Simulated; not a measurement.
# Neighbours in Li, shell by shell

Li in the hexagonal space group P6₃/mmc, with a = 3.056 Å and c = 4.998 Å. This is the relaxed structure, by PBEsol.

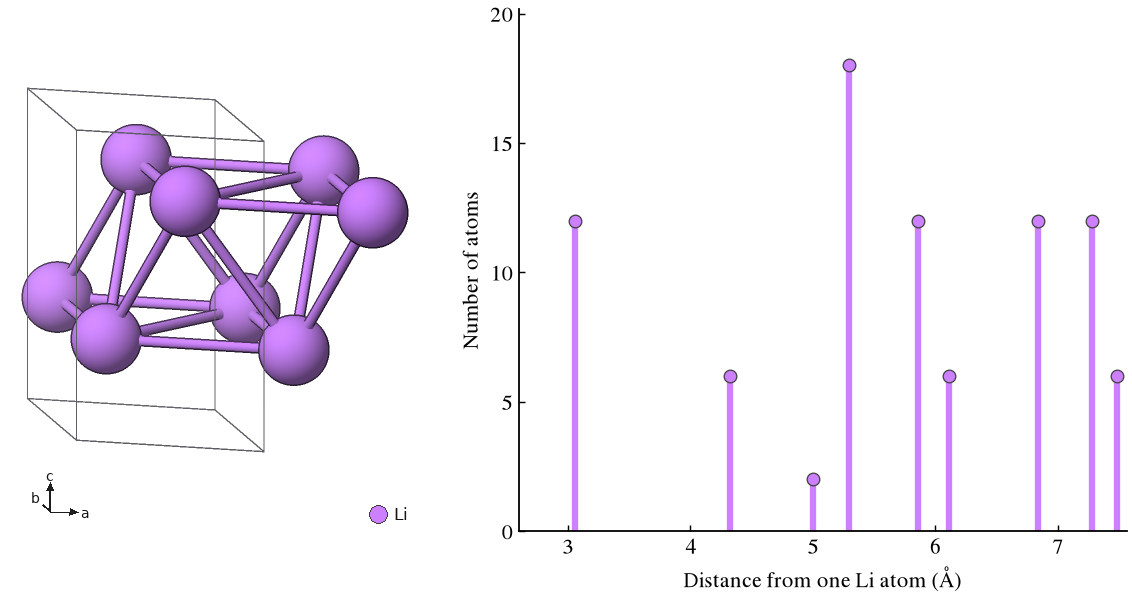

Counting outward from one Li, the atoms come in shells: 12 Li at 3.06 Å, 6 Li at 4.32 Å, 2 Li at 5.00 Å and 18 Li at 5.29 Å. These are the distances at which a pair distribution function of the crystal peaks.

| distance (Å) | element | atoms |
| --- | --- | --- |
| 3.058 | Li | 12 |
| 4.324 | Li | 6 |
| 4.998 | Li | 2 |
| 5.294 | Li | 18 |
| 5.858 | Li | 12 |
| 6.112 | Li | 6 |
| 6.835 | Li | 12 |
| 7.280 | Li | 12 |
| 7.487 | Li | 6 |

Li normally takes another structure (Im3̄m).

The underlying crystal structure is not the ambient form of Li, or its cell was measured under non-ambient conditions.

Measured cost: 6.2 s on 4 threads of Arm Neoverse V2, shared host (cell relaxation, PBEsol, Li, 2 atoms, k-mesh 16×16×8, cutoff 1006.8 eV).
